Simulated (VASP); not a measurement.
# NbCrP: cell size against the level of theory, part 5 of 5

How close do the usual functionals, with and without dispersion, come to the cell of NbCrP? The start is a computed cell from the Materials Project.

VASP 6.6.1, plane waves and PAW; the level of theory is named at each step.

Still holding for the runs below: The magnetic state follows from one typed start and may not be the lowest. The k-mesh is coarse for a metal.

So far. Step 5 (Relaxation with r2SCAN + rVV10): It ends at 13.56 Å³/atom, -1.4 % from the start, with 0.05 GPa left. The conventional cell has a = 6.260, b = 3.518 and c = 7.386 Å. The largest moment is 1.95 μB. Against plain r2SCAN, the dispersion term moves a by -0.2 %, b by -0.2 % and c by -0.2 %. Step 6 (Relaxation with PBEsol + D3(BJ)): It ends at 12.73 Å³/atom, -7.4 % from the start, with -0.01 GPa left. The conventional cell has a = 6.049, b = 3.519 and c = 7.179 Å.

**7. Relaxation with BLYP + D3(BJ)**

This step: BLYP with D3(BJ), spin-polarised from a ferromagnetic start; plane waves and PAW (Nb_sv, Cr_pv, P) (VASP 6.6.1).

BLYP comes from molecular chemistry and underbinds dense solids.

File INCAR:

```
SYSTEM = NbCrP
PREC = Accurate
ENCUT = 520
EDIFF = 1E-06
NELM = 100
ISMEAR = -1
SIGMA = 0.05
LREAL = .FALSE.
ALGO = Normal
GGA = B5
ALDAX = 1
AGGAX = 1
AGGAC = 1
ALDAC = 0
IVDW = 12
VDW_S6 = 1
VDW_S8 = 2.6996
VDW_A1 = 0.4298
VDW_A2 = 4.2359
NBANDS = 87
ISPIN = 2
MAGMOM = 0 0 0 0 3 3 3 3 0 0 0 0
LASPH = .TRUE.
LMAXMIX = 4
LORBIT = 11
LWAVE = .FALSE.
LCHARG = .FALSE.
KPAR = 8
IBRION = 2
NSW = 60
ISIF = 3
EDIFFG = -0.01
```

File POSCAR:

```
NbCrP
1.0
    6.2884547106      0.0000000000      0.0000000000
    0.0000000000      3.5360822200      0.0000000000
    0.0000000000      0.0000000000      7.4213666007
Nb Cr P
4 4 4
Direct
    0.5300557600      0.2500000000      0.8267057800
    0.0300557600      0.2500000000      0.6732942200
    0.9699442400      0.7500000000      0.3267057700
    0.4699442400      0.7500000000      0.1732942300
    0.3570215600      0.7500000000      0.5622066200
    0.1429784400      0.2500000000      0.0622066200
    0.8570215600      0.7500000000      0.9377933800
    0.6429784400      0.2500000000      0.4377933800
    0.2699073200      0.2500000000      0.3705804100
    0.7699073200      0.2500000000      0.1294195900
    0.7300926800      0.7500000000      0.6294195900
    0.2300926800      0.7500000000      0.8705804100
```

File KPOINTS:

```
Automatic mesh
0
Gamma
4 6 3
0 0 0
```

Potentials, in the order of the species: Nb_sv, Cr_pv and P (PBE family, release 64).

Command:

```
$ mpirun -np 8 vasp_std
```

The log of the run:

```text
[banner, memory and clock lines left out]
running    8 mpi-ranks, on    1 nodes
[...]
[... a notice as in an earlier step ...]

 [... a notice as in an earlier step ...]

 LDA part: xc-table for (Slater(with rela. corr.)+VWN5), standard interpolation
 POSCAR, INCAR and KPOINTS ok, starting setup
[...]
entering main loop
       N       E                     dE             d eps       ncg     rms          rms(c)
DAV:   1     0.161875629928E+04    0.16188E+04   -0.61969E+04  8376   0.152E+03
DAV:   2     0.472000623853E+02   -0.15716E+04   -0.15050E+04  8352   0.552E+02
DAV:   3    -0.878129799613E+02   -0.13501E+03   -0.12492E+03 11889   0.152E+02
DAV:   4    -0.100252015199E+03   -0.12439E+02   -0.12112E+02 12576   0.411E+01
[...]
DAV:  14    -0.940622265498E+02   -0.70649E-04   -0.14603E-04 13426   0.631E-02    0.396E-02
DAV:  15    -0.940622271777E+02   -0.62790E-06   -0.29766E-05 11777   0.230E-02    0.182E-02
DAV:  16    -0.940622263378E+02    0.83994E-06   -0.43513E-06  9560   0.894E-03
   1 F= -.11082021E+03 E0= -.11077699E+03  d E =-.110820E+03  mag=     5.4975
[... from here on, the cycles between the ionic steps are left out ...]
   2 F= -.11036872E+03 E0= -.11032496E+03  d E =0.451492E+00  mag=     3.7635
   3 F= -.11106701E+03 E0= -.11102252E+03  d E =-.246802E+00  mag=     4.7687
   4 F= -.11106714E+03 E0= -.11102266E+03  d E =-.246930E+00  mag=     4.7533
   5 F= -.11106704E+03 E0= -.11102257E+03  d E =-.246835E+00  mag=     4.7382
   6 F= -.11107305E+03 E0= -.11102870E+03  d E =-.600166E-02  mag=     4.7031
   7 F= -.11107657E+03 E0= -.11103237E+03  d E =-.952116E-02  mag=     4.6496
   8 F= -.11107990E+03 E0= -.11103535E+03  d E =-.333123E-02  mag=     4.6517
   9 F= -.11107990E+03 E0= -.11103535E+03  d E =-.333156E-02  mag=     4.6513
  10 F= -.11108038E+03 E0= -.11103560E+03  d E =-.482575E-03  mag=     4.5628
  11 F= -.11108081E+03 E0= -.11103612E+03  d E =-.913900E-03  mag=     4.5983
  12 F= -.11108105E+03 E0= -.11103634E+03  d E =-.237868E-03  mag=     4.5884
  13 F= -.11108119E+03 E0= -.11103643E+03  d E =-.380993E-03  mag=     4.5675
  14 F= -.11108124E+03 E0= -.11103643E+03  d E =-.479958E-04  mag=     4.5736
 trial-energy change:   -0.000048  1 .order   -0.000060   -0.000165    0.000046
 step:   0.8804(harm=  0.9631)  dis= 0.00081  next Energy=  -111.081247 (dE=-0.548E-04)
 reached required accuracy - stopping structural energy minimisation
```

Elapsed: 16 min, on 8 MPI ranks of AMD EPYC 9R45, shared host; peak memory 5.8 GiB.

Parts of OUTCAR (step 7):

```text
 Edisp (eV)  -17.63376

 Edisp (eV)  -17.61944

  Total      -0.09447    -0.05021    -0.04816     0.00000     0.00000     0.00000
  in kB      -0.96204    -0.51126    -0.49041     0.00000     0.00000     0.00000
  external pressure =       -0.65 kB  Pullay stress =        0.00 kB

 POSITION                                       TOTAL-FORCE (eV/Angst)
 -----------------------------------------------------------------------------------
      3.29699      0.87136      6.04214         0.004521      0.000000      0.000160
      0.20349      0.87136      4.90193         0.004521      0.000000     -0.000160
      5.98351      2.61408      2.39412        -0.004521     -0.000000      0.000160
      2.89001      2.61408      1.25391        -0.004521     -0.000000     -0.000160
      2.21629      2.61408      4.07836         0.000416      0.000000      0.001127
      0.87722      0.87136      0.43033        -0.000416     -0.000000      0.001127
      5.30979      2.61408      6.86572         0.000416      0.000000     -0.001127
      3.97072      0.87136      3.21769        -0.000416     -0.000000     -0.001127
      1.66034      0.87136      2.68196         0.001442      0.000000      0.005145
      4.75384      0.87136      0.96606         0.001442      0.000000     -0.005145
      4.52666      2.61408      4.61409        -0.001442     -0.000000     -0.005145
      1.43316      2.61408      6.32999        -0.001442     -0.000000      0.005145
 -----------------------------------------------------------------------------------
    total drift:                                0.000237      0.000000     -0.000182

  FREE ENERGIE OF THE ION-ELECTRON SYSTEM (eV)
  ---------------------------------------------------
  free  energy   TOTEN  =      -111.0812398511 eV

  energy  without entropy=     -110.9916202135  energy(sigma->0) =     -111.03643003

 magnetization (x)
# of ion       s       p       d       tot
------------------------------------------
    1       -0.002   0.001  -0.003  -0.004
    2       -0.002   0.001  -0.003  -0.004
    3       -0.002   0.001  -0.003  -0.004
    4       -0.002   0.001  -0.003  -0.004
    5        0.008   0.016   1.076   1.100
    6        0.008   0.016   1.076   1.100
    7        0.008   0.016   1.076   1.100
    8        0.008   0.016   1.076   1.100
    9       -0.003  -0.016   0.000  -0.019
   10       -0.003  -0.016   0.000  -0.019
   11       -0.003  -0.016   0.000  -0.019
   12       -0.003  -0.016   0.000  -0.019
--------------------------------------------------
tot          0.011   0.003   4.291   4.306

[... 2 parts as in an earlier step ...]

[... 2 further parts left out ...]
[key lines of the parts left out:]
E-fermi :  13.1454
```

Spin moment in the PAW sphere by atom:

| atom | spin moment in the PAW sphere (μB) |
| --- | --- |
| Nb1 | 0.00 |
| Nb2 | 0.00 |
| Nb3 | 0.00 |
| Nb4 | 0.00 |
| Cr5 | 1.10 |
| Cr6 | 1.10 |
| Cr7 | 1.10 |
| Cr8 | 1.10 |
| P9 | -0.02 |
| P10 | -0.02 |
| P11 | -0.02 |
| P12 | -0.02 |

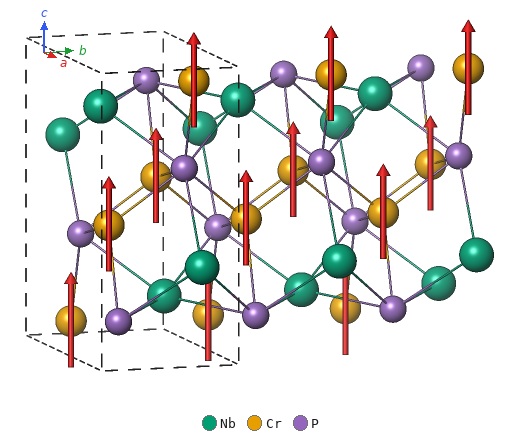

Spin moment in the PAW sphere as arrows, the longest 1.1 μB. Up and down stand for the sign. Arrows give size and sign along the axis of quantisation, drawn up and down the page. 1×3×1 cells are drawn.

It ends at 13.11 Å³/atom, -4.7 % from the start, with -0.07 GPa left. The conventional cell has a = 6.187, b = 3.485 and c = 7.296 Å. The largest moment is 1.10 μB.

**8. Relaxation with AM05**

This step: AM05, spin-polarised from a ferromagnetic start; plane waves and PAW (Nb_sv, Cr_pv, P) (VASP 6.6.1).

AM05 is built from the electron gas and the surface model, and does well on lattice constants.

Changes to INCAR since step 7:

```diff
@@ -9,12 +9,3 @@
 ALGO = Normal
-GGA = B5
-ALDAX = 1
-AGGAX = 1
-AGGAC = 1
-ALDAC = 0
-IVDW = 12
-VDW_S6 = 1
-VDW_S8 = 2.6996
-VDW_A1 = 0.4298
-VDW_A2 = 4.2359
+GGA = AM
 NBANDS = 87
```

POSCAR is that of step 7.

KPOINTS is that of step 7.

Command:

```
$ mpirun -np 8 vasp_std
```

The log of the run:

```text
[... set-up lines as in an earlier step ...]
 entering main loop
       N       E                     dE             d eps       ncg     rms          rms(c)
DAV:   1     0.159430730531E+04    0.15943E+04   -0.61634E+04  8376   0.151E+03
DAV:   2     0.253385019668E+02   -0.15690E+04   -0.15008E+04  8352   0.552E+02
DAV:   3    -0.110222921105E+03   -0.13556E+03   -0.12595E+03 12001   0.152E+02
DAV:   4    -0.122644733372E+03   -0.12422E+02   -0.12116E+02 12504   0.408E+01
[...]
DAV:  15    -0.114737749531E+03   -0.67648E-05   -0.65112E-05 12227   0.338E-02    0.281E-02
DAV:  16    -0.114737748862E+03    0.66896E-06   -0.10993E-05 11337   0.134E-02    0.122E-02
DAV:  17    -0.114737748334E+03    0.52767E-06   -0.10085E-06  5498   0.537E-03
   1 F= -.11473775E+03 E0= -.11469389E+03  d E =-.114738E+03  mag=     5.4384
[... from here on, the cycles between the ionic steps are left out ...]
   2 F= -.11415798E+03 E0= -.11411159E+03  d E =0.579764E+00  mag=     3.3464
   3 F= -.11500136E+03 E0= -.11495524E+03  d E =-.263607E+00  mag=     4.6112
   4 F= -.11500153E+03 E0= -.11495541E+03  d E =-.263785E+00  mag=     4.5940
   5 F= -.11500148E+03 E0= -.11495535E+03  d E =-.263731E+00  mag=     4.5764
   6 F= -.11501046E+03 E0= -.11496437E+03  d E =-.897849E-02  mag=     4.5111
   7 F= -.11501404E+03 E0= -.11496792E+03  d E =-.125584E-01  mag=     4.4393
   8 F= -.11501909E+03 E0= -.11497285E+03  d E =-.505184E-02  mag=     4.4464
   9 F= -.11501911E+03 E0= -.11497286E+03  d E =-.507269E-02  mag=     4.4473
  10 F= -.11501890E+03 E0= -.11497249E+03  d E =0.208240E-03  mag=     4.3155
  11 F= -.11502035E+03 E0= -.11497402E+03  d E =-.123506E-02  mag=     4.3825
  12 F= -.11502072E+03 E0= -.11497437E+03  d E =-.370365E-03  mag=     4.3639
  13 F= -.11502077E+03 E0= -.11497440E+03  d E =-.421346E-03  mag=     4.3418
  14 F= -.11502079E+03 E0= -.11497443E+03  d E =-.446979E-03  mag=     4.3460
  15 F= -.11502086E+03 E0= -.11497450E+03  d E =-.698263E-04  mag=     4.3526
  16 F= -.11502090E+03 E0= -.11497453E+03  d E =-.106186E-03  mag=     4.3487
  17 F= -.11502099E+03 E0= -.11497462E+03  d E =-.872678E-04  mag=     4.3340
 trial-energy change:   -0.000087  1 .order   -0.000102   -0.000211    0.000007
 step:   0.8278(harm=  0.8456)  dis= 0.00117  next Energy=  -115.020987 (dE=-0.875E-04)
 reached required accuracy - stopping structural energy minimisation
```

Elapsed: 15 min, on 8 MPI ranks; peak memory 5.7 GiB.

Parts of OUTCAR (step 8):

```text
  Total       -0.0487463     -0.1016848     -0.0511746      0.0000000      0.0000000      0.0000000
  in kB       -0.4969075     -1.0365494     -0.5216609      0.0000000      0.0000000      0.0000000
  external PRESSURE =      -0.6850393 kB  Pullay stress =       0.0000000 kB

 POSITION                                       TOTAL-FORCE (eV/Angst)
 -----------------------------------------------------------------------------------
      3.29561      0.86994      6.04228        -0.000791      0.000000     -0.003641
      0.20161      0.86994      4.90650        -0.000791      0.000000      0.003641
      5.98641      2.60983      2.39269         0.000791     -0.000000     -0.003641
      2.89240      2.60983      1.25691         0.000791     -0.000000      0.003641
      2.22122      2.60983      4.07467        -0.001810      0.000000     -0.006409
      0.87279      0.86994      0.42508         0.001810     -0.000000     -0.006409
      5.31523      2.60983      6.87411        -0.001810      0.000000      0.006409
      3.96679      0.86994      3.22452         0.001810     -0.000000      0.006409
      1.66200      0.86994      2.67873        -0.000628      0.000000      0.007580
      4.75601      0.86994      0.97086        -0.000628      0.000000     -0.007580
      4.52601      2.60983      4.62046         0.000628     -0.000000     -0.007580
      1.43200      2.60983      6.32833         0.000628     -0.000000      0.007580
 -----------------------------------------------------------------------------------
    total drift:                                0.000236     -0.000000     -0.000181

  FREE ENERGIE OF THE ION-ELECTRON SYSTEM (eV)
  ---------------------------------------------------
  free  energy   TOTEN  =      -115.0209863900 eV

  energy  without entropy=     -114.9282591586  energy(sigma->0) =     -114.97462277

 magnetization (x)
# of ion       s       p       d       tot
------------------------------------------
    1       -0.002   0.001   0.005   0.004
    2       -0.002   0.001   0.005   0.004
    3       -0.002   0.001   0.005   0.004
    4       -0.002   0.001   0.005   0.004
    5        0.004   0.015   0.998   1.017
    6        0.004   0.015   0.998   1.017
    7        0.004   0.015   0.998   1.017
    8        0.004   0.015   0.998   1.017
    9       -0.003  -0.012   0.000  -0.015
   10       -0.003  -0.012   0.000  -0.015
   11       -0.003  -0.012   0.000  -0.015
   12       -0.003  -0.012   0.000  -0.015
--------------------------------------------------
tot         -0.002   0.015   4.011   4.024

[... 2 parts as in an earlier step ...]

[... 2 further parts left out ...]
[key lines of the parts left out:]
E-fermi :  12.5448
```

Spin moment in the PAW sphere by atom:

| atom | spin moment in the PAW sphere (μB) |
| --- | --- |
| Nb1 | 0.00 |
| Nb2 | 0.00 |
| Nb3 | 0.00 |
| Nb4 | 0.00 |
| Cr5 | 1.02 |
| Cr6 | 1.02 |
| Cr7 | 1.02 |
| Cr8 | 1.02 |
| P9 | -0.01 |
| P10 | -0.01 |
| P11 | -0.01 |
| P12 | -0.01 |

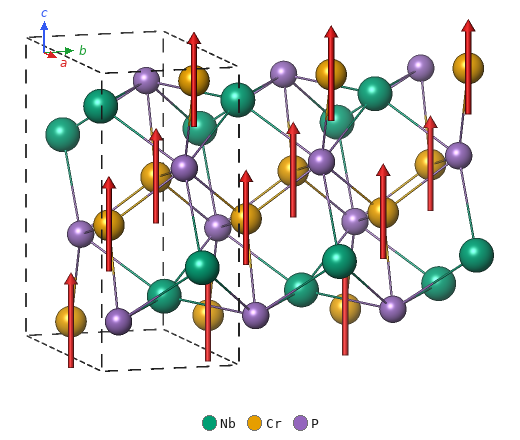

Spin moment in the PAW sphere as arrows, the longest 1.02 μB. Up and down stand for the sign. Arrows give size and sign along the axis of quantisation, drawn up and down the page. 1×3×1 cells are drawn.

It ends at 13.10 Å³/atom, -4.8 % from the start, with -0.07 GPa left. The conventional cell has a = 6.188, b = 3.480 and c = 7.299 Å. The largest moment is 1.02 μB.

**9. The cells as a table**

This step: relaxed cells at several levels; plane waves and PAW (VASP 6.6.1).

This step runs nothing: it gathers the runs above.

Lengths are those of the conventional cell; cost is the wall time of each run, as given at its step, times its ranks, without the set-up around it. Results by level, by row:

| level | volume (Å³/atom) | change from the start (%) | a (Å) | b (Å) | c (Å) | largest site moment (μB) | cost (core minutes) |
| --- | --- | --- | --- | --- | --- | --- | --- |
| LDA | 12.92 | -6 | 6.072 | 3.547 | 7.199 | 0 | 174 |
| PBEsol | 13.19 | -4.1 | 6.194 | 3.498 | 7.308 | 1.122 | 89.2 |
| r2SCAN | 13.64 | -0.8 | 6.273 | 3.525 | 7.404 | 1.982 | 200 |
| r2SCAN + rVV10 | 13.56 | -1.4 | 6.26 | 3.518 | 7.386 | 1.954 | 253 |
| PBEsol + D3(BJ) | 12.73 | -7.4 | 6.049 | 3.519 | 7.179 | 0 | 202 |
| BLYP + D3(BJ) | 13.11 | -4.7 | 6.187 | 3.485 | 7.296 | 1.1 | 130 |
| AM05 | 13.1 | -4.8 | 6.188 | 3.48 | 7.299 | 1.017 | 123 |

**10. What came out**

* volume, LDA: 12.92 Å³/atom
* volume, PBEsol: 13.19 Å³/atom
* volume, r2SCAN: 13.64 Å³/atom
* volume, r2SCAN + rVV10: 13.56 Å³/atom
* volume, PBEsol + D3(BJ): 12.73 Å³/atom
* volume, BLYP + D3(BJ): 13.11 Å³/atom
* volume, AM05: 13.10 Å³/atom

For NbCrP the levels give volumes between 12.73 Å³/atom (PBEsol + D3(BJ)) and 13.64 Å³/atom (r2SCAN), a spread of 7.1 %, while the cost of the finished runs spans a factor of 2.8. Within 1 % of experiment on every length: PBEsol, r2SCAN and r2SCAN + rVV10. The nearest, r2SCAN + rVV10, took 2.8 times the core time of PBEsol and lowers the largest miss from 0.94 to 0.53 %. Thermal and zero-point expansion, often some tenths of a per cent in length, bear on this order: with the measured lengths lowered by an assumed 0.4 % the nearest becomes PBEsol. The costs hold the number of ionic steps as well as the price of the functional. r2SCAN and r2SCAN + rVV10 ended with a moment of the cell far from the others (7.6 and 7.5 against about 4.6 μB), so in another magnetic state, which bears on the volume. LDA and PBEsol + D3(BJ) ended without moments and the others with them, so the comparison mixes magnetic states. Adding rVV10 to r2SCAN changes the volume by -0.6 % (a by -0.2 %, b by -0.2 % and c by -0.2 %). Adding D3(BJ) to PBEsol changes the volume by -3.5 % (a by -2.3 %, b by +0.6 % and c by -1.8 %). Within 0.02 Å all end in space group Pnma; the runs can't lower the symmetry of the start. The k-sampling is coarse for a metal, so the Fermi level, moments, pressures and the shape of the cell carry errors. Only the typed magnetic starts were tried, so the magnetic ground state may differ and with it the other results. The largest site moment differs between levels, from 0.00 μB (LDA) to 1.98 μB (r2SCAN); larger moments and larger volumes go together in magnets, so the two can't be judged apart. Each is a single relaxation on the plane waves of the start cell, so larger changes of volume carry a basis-set error that was not tested here.

Computed beside measured:

| quantity | measured | LDA | PBEsol | r2SCAN | r2SCAN + rVV10 | PBEsol + D3(BJ) | BLYP + D3(BJ) | AM05 |
| --- | --- | --- | --- | --- | --- | --- | --- | --- |
| lattice constant a (Å) | 6.2275 | 6.072 (-2.5 %) | 6.194 (-0.5 %) | 6.273 (+0.7 %) | 6.260 (+0.5 %) | 6.049 (-2.9 %) | 6.187 (-0.7 %) | 6.188 (-0.6 %) |
| lattice constant b (Å) | 3.5255 | 3.547 (+0.6 %) | 3.498 (-0.8 %) | 3.525 (-0.0 %) | 3.518 (-0.2 %) | 3.519 (-0.2 %) | 3.485 (-1.1 %) | 3.480 (-1.3 %) |
| lattice constant c (Å) | 7.3775 | 7.199 (-2.4 %) | 7.308 (-0.9 %) | 7.404 (+0.4 %) | 7.386 (+0.1 %) | 7.179 (-2.7 %) | 7.296 (-1.1 %) | 7.299 (-1.1 %) |

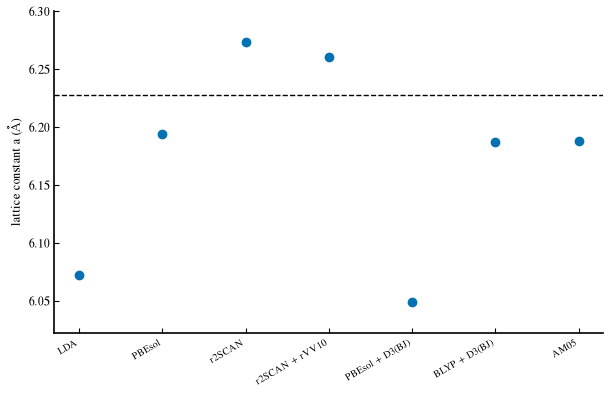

The lattice constant a by level; the dashed line is the measured value.

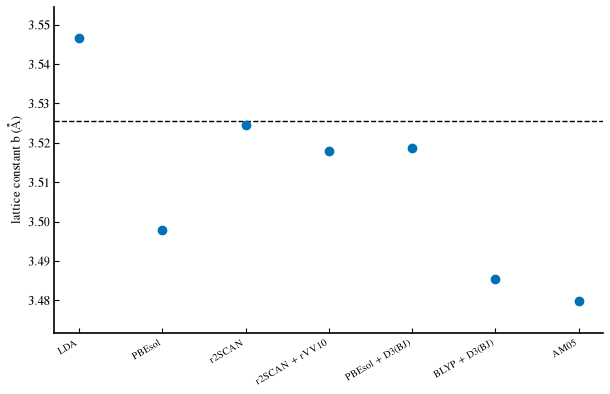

The lattice constant b by level; the dashed line is the measured value.

Measured values from arxiv:2011.03229 (2020).

Verdict: For the lattice constant a, of the levels listed nearest comes r2SCAN + rVV10 (+0.5 %) and farthest PBEsol + D3(BJ) (-2.9 %). For the lattice constant b, of the levels listed nearest comes r2SCAN (-0.0 %) and farthest AM05 (-1.3 %). For the lattice constant c, of the levels listed nearest comes r2SCAN + rVV10 (+0.1 %) and farthest PBEsol + D3(BJ) (-2.7 %). The magnetic state of these runs (an ordered one) need not be that of the sample, so the match is not graded. For lattice constants the calculation has a static lattice, without zero-point motion or thermal expansion (measured at up to 300 K).

[Lines on the potential files, build, host, timing and source positions are cut from VASP's logs without a mark.]

[Logs are printed without paths, hosts, clocks, repeated set-up lines and the standing remarks that a program may print on its own settings, such as how far it seeks lower states.]

[Hosts, paths, dates, database ids (printed as entryN), source tags and the programs' standing remarks are cut or masked in the printed files.]

[A measured line is paired with the nearest computed mode of its activity, which favours agreement.]

[In band tables of VASP the shares of atoms and orbitals are scaled to a sum of 1 inside the atoms' spheres.]
